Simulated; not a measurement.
# Lattice dynamics of HfO2 (Fm-3m), part 2 of 2

The cell of HfO2 (Fm-3m) is at rest. What are its phonons? After the zone centre comes a 4×4×4 q mesh on a 8×8×8 k mesh.

DFT PBEsol, scalar-relativistic, plane waves, PAW; PAW set soft_1.

So far, highest frequency on the path or at a solved wavevector (cm⁻¹): step 3 (phonons on a q mesh) 691.

### Step 4. The same by displaced supercells

Finite displacements in a 2×2×2 supercell give force constants from forces alone. They are exact at the wavevectors that the supercell holds, where they check the linear-response result.

The input, input.yaml:

```yaml
crystal:
  lattice:
    - [0.0, 2.5222544473, 2.5222544473]
    - [2.5222544473, 0.0, 2.5222544473]
    - [2.5222544473, 2.5222544473, 0.0]
  atoms:
    - { symbol: Hf, position: [0.0, 0.0, 0.0] }
    - { symbol: O, position: [0.25, 0.25, 0.25] }
    - { symbol: O, position: [0.75, 0.75, 0.75] }
kpoints:
  mp_grid: { grid: [8, 8, 8] }
hamiltonian:
  xc: pbesol
  pseudopotentials: { kind: paw, paw: { folder: soft_1 }, xc_functional: pbe }
scf:
  occupations: { method: fixed }
output:
  eigenvalues: true
phonons:
  method: fd
  supercell: [2, 2, 2]
  temperatures: { t_max: 1000, t_step: 50 }
  qpath:
    path:
      - [[0.0, 0.0, 0.0], [0.5, 0.0, 0.5], [0.625, 0.25, 0.625]]
      - [[0.375, 0.375, 0.75], [0.0, 0.0, 0.0], [0.5, 0.5, 0.5], [0.5, 0.25, 0.75], [0.5, 0.0, 0.5]]
    npoints: 10
  non_analytic_term:
    high_frequency_dielectric_tensor: [[5.3795, 0.0, 0.0], [0.0, 5.3795, 0.0], [0.0, 0.0, 5.3795]]
    born_effective_charges:
      - { species: Hf, tensor: [[5.5632, 0.0, 0.0], [0.0, 5.5632, 0.0], [0.0, 0.0, 5.5632]] }
      - { species: O, tensor: [[-2.7816, 0.0, 0.0], [0.0, -2.7816, 0.0], [0.0, 0.0, -2.7816]] }
      - { species: O, tensor: [[-2.7816, 0.0, 0.0], [0.0, -2.7816, 0.0], [0.0, 0.0, -2.7816]] }
    source: "zone-centre run at this cell"
```

Launch:

```console
> dft run input.yaml --threads 4 --pin off --max-ram 16384MiB --backend cpu --events-out ev --progress --plain --runs-dir out
```

Numbers of over 12 decimals in the logs are rounded to 6 here.

Log:

```text
[...]
Crystal: 24 atoms, lattice volume = 256.736 Å³
Basis set: ecut = 420 eV, 5029 PW (Γ), exchange–correlation on 96×96×96 points (8 copies of the dense FFT grid, shifted against one another)
Bands: 183, of which v1, the nominal top of the filled ones, is band 152 counted from 1 (151 counted from 0)
Symmetry: 384 space group operations
k-points: 8 of 64
[...]
SCF iter   1: F=—  HF=-133806.805262 eV  |F-HF|=—  |Δ(HF+E_count)|=         —  Δρ=4.91e-8  dr2=3.65e-12  ethr=1.00e-12  ⟨swp⟩=3.0  Hψ=3649  notcnv=0
[...]
SCF iter   2: F=-133806.805262 eV  HF=-133806.805262 eV  |F-HF|=2.91e-11  |Δ(HF+E_count)|=  2.91e-11  Δρ=1.40e-8  dr2=2.32e-13  ethr=1.00e-12  ⟨swp⟩=3.6  Hψ=4156  notcnv=0
SCF 1 converged in 2 iterations: F = -133806.805262 eV  dr2 = 2.32e-13
[...]
Symmetry: 8 space group operations
k-points: 13 of 64 (time reversal used)
iter 1 solved again at ethr=2.03e-8 eV; its pass at ethr=3.10e-3 eV (dr2=6.18e-5 eV) is discarded
[...]
SCF iter  10: F=-133806.805216 eV  HF=-133806.805216 eV  |F-HF|=0.00e0  |Δ(HF+E_count)|=    0.00e0  Δρ=1.63e-8  dr2=5.23e-13  ethr=1.00e-12  ⟨swp⟩=7.1  Hψ=12660  notcnv=0
SCF 2 converged in 10 iterations: F = -133806.805216 eV  dr2 = 5.23e-13
Symmetry: 4 space group operations
k-points: 18 of 64 (time reversal used)
[...]
SCF iter   9: F=-133806.805222 eV  HF=-133806.805222 eV  |F-HF|=2.91e-11  |Δ(HF+E_count)|=  2.91e-11  Δρ=3.67e-8  dr2=3.26e-12  ethr=1.00e-12  ⟨swp⟩=7.5  Hψ=19984  notcnv=0
SCF 3 converged in 9 iterations: F = -133806.805222 eV  dr2 = 3.26e-12
[...]
SCF converged after 2 iterations
Free energy (F): -133806.805262 eV
[...]
Internal energy: -133806.805262 eV  (E = F + TS)
E sigma→0 (E₀):  -133806.805262 eV
Fermi energy:    14.968270 eV
[...]
--- Band table (eV; the first three rows and the last of 8) ---
  k-point 0: bands = [... 148 lower, 14.3343, 14.9683, 14.9683, 14.9683, 18.6561, 18.6561, 18.6561, 18.7760, ... 27 higher]
  k-point 1: bands = [... 148 lower, 14.0325, 14.6044, 14.6044, 14.6044, 18.9521, 18.9521, 18.9521, 19.0822, ... 27 higher]
  k-point 2: bands = [... 148 lower, 13.7364, 13.7364, 13.7364, 13.7364, 19.4082, 19.4082, 19.4082, 19.4082, ... 27 higher]
  k-point 7: bands = [... 148 lower, 14.2639, 14.2639, 14.2639, 14.2639, 19.3982, 19.3982, 19.3982, 19.3982, ... 27 higher]
--- Phonons: 2 displaced members + reference (amplitude 0.0025 Å, Σ member SCF iterations 19) ---
  symmetry images taken by strict's conditions (phonons.symmetry_images: auto; settled by no image being taken that strict refuses)
  ASR residual: 6.570e-4 → 0.000e0 eV/Å²; symmetrization residual: 9.597e-5 eV/Å²
  largest component of a force at the reference: 1.1e-18 eV/Å
  ASR residual per site (eV/Å²): 6.57e-4 4.80e-4 4.80e-4
  Γ frequencies (cm⁻¹): 0.00 0.00 0.00 236.33 236.33 236.33 580.26 580.26 580.26
[...]
```

Elapsed: 23 s, on 4 threads of Intel Xeon 6975P-C (Granite Rapids), shared host; peak memory 1.6 GiB; 87 s of CPU time.

Numbers from this step:

```
atoms in the supercell                                  : 24
sum-rule residual before enforcement                    : 6.57e-4 eV/Å²
highest optical mode at the zone centre (no LO-TO term) : 580.3 cm⁻¹
```

Interpolated from a 2×2×2 supercell, rough between the solved points, with the LO-TO term (at Γ the limit along the path; where Γ stands inside the path, tables give the limit on arrival). The phonon branches at the labelled points (cm⁻¹):

```tsv
point	branch 1	branch 2	branch 3	branch 4	branch 5	branch 6	branch 7	branch 8	branch 9
Γ	0	0	0	236	236	580	580	580	617
X	-221	97	97	255	308	308	560	560	691
U	-50	99	144	215	342	353	544	575	661
jump to K	-50	99	144	215	342	353	544	575	661
Γ	0	0	0	236	236	580	580	580	617
L	88	88	193	403	403	500	516	516	589
W	99	175	179	184	184	468	468	630	631
X	-221	97	97	255	308	308	560	560	691
```

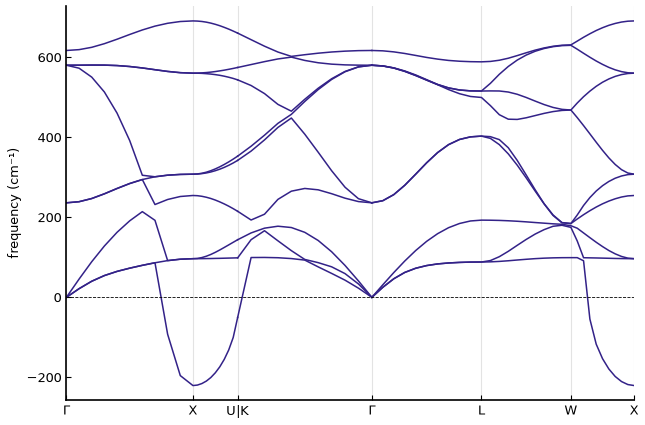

Phonon branches along the path.

The phonon density of states has structure finer than the step of the table below, so its rows give means over 50 cm⁻¹, whole bins alone (the curve runs from -225 to 695 cm⁻¹). Peaks (cm⁻¹: height): 95.0: 0.0719, 185.0: 0.0263, 305.0: 0.0162, 575.0: 0.0329.

Tetrahedra on a 22×22×22 mesh, mean over bins of 10 cm-1. Interpolated from a 2×2×2 supercell, rough between the solved points. The phonon density of states by wavenumber; means over each step:

```tsv
wavenumber (cm⁻¹)	phonon density of states (1/cm⁻¹/cell)
-200	3.2e-4
-150	5.3e-4
-100	4.4e-4
-50	3.4e-4
0	4.2e-4
50	0.00397
100	0.0296
150	0.0127
200	0.0161
250	0.00895
300	0.0143
350	0.0112
400	0.0104
450	0.00809
500	0.0111
550	0.0169
600	0.0238
650	0.00979
```

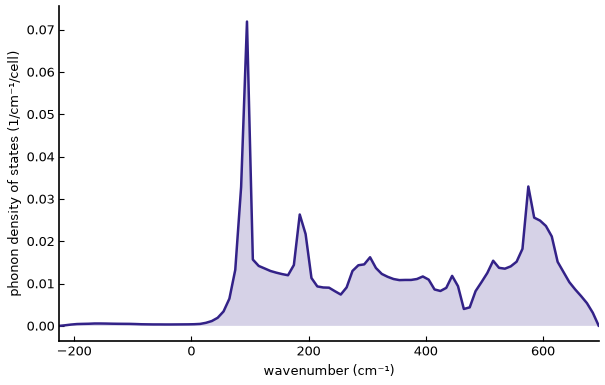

Phonon density of states against wavenumber.

At Γ the two methods differ by at most 0.0 cm⁻¹.

### Step 5. Outcome

```
space group (within 0.01 Å)                             : Fm-3m
volume per atom                                         : 10.7 Å³
gap on the k-mesh                                       : 3.69 eV
highest optical mode at the zone centre (no LO-TO term) : 580 cm⁻¹
top of the zone-centre spectrum with the field          : 617 cm⁻¹
lowest optical zone-centre mode                         : 236 cm⁻¹
mean high-frequency dielectric constant                 : 5.38
mean static dielectric constant                         : 36.7
largest Born charge (third of the trace)                : 5.56 e
lowest mode on the q mesh (acoustic modes at Γ apart)   : -221 cm⁻¹
highest frequency on the path or at a solved wavevector : 691 cm⁻¹
imaginary modes on the 4×4×4 q mesh                     : yes
```

Modes are clearly imaginary (beyond 10i cm⁻¹) at 2 of the 8 irreducible wavevectors, most at q = (0, -0.5, -0.5) (220.6i cm⁻¹), so this structure is not a minimum of the energy. Without the field, the optical modes at Γ span 236 to 580 cm⁻¹. The highest mode in this list at Γ, 580.2 cm⁻¹, is mostly motion of O (100 % of the kinetic energy). With the macroscopic field of the longitudinal modes the top of the zone-centre spectrum lies at 617 cm⁻¹, against 580 cm⁻¹ without it. Lattice motion raises the mean dielectric constant from 5.380 to 36.70. The strongest infrared line is at 236 cm⁻¹. Finite displacements and linear response differ by 0.0 cm⁻¹ in the highest zone-centre mode. The program warns that the interpolation holds no quadrupole term, so branches close to Γ can be off in this crystal. Spin-orbit coupling is left out, which can matter for the heavy elements here. The PAW files were made for PBE and serve the other functionals too. These are harmonic frequencies at zero temperature: anharmonic shifts, linewidths and thermal expansion are left out.

[Logs are printed without paths, hosts, clocks, repeated set-up lines and the standing remarks that a program may print on its own settings, such as how far it seeks lower states.]

[Hosts, paths, dates, database ids (printed as entryN), source tags and the programs' standing remarks are cut or masked in the printed files.]
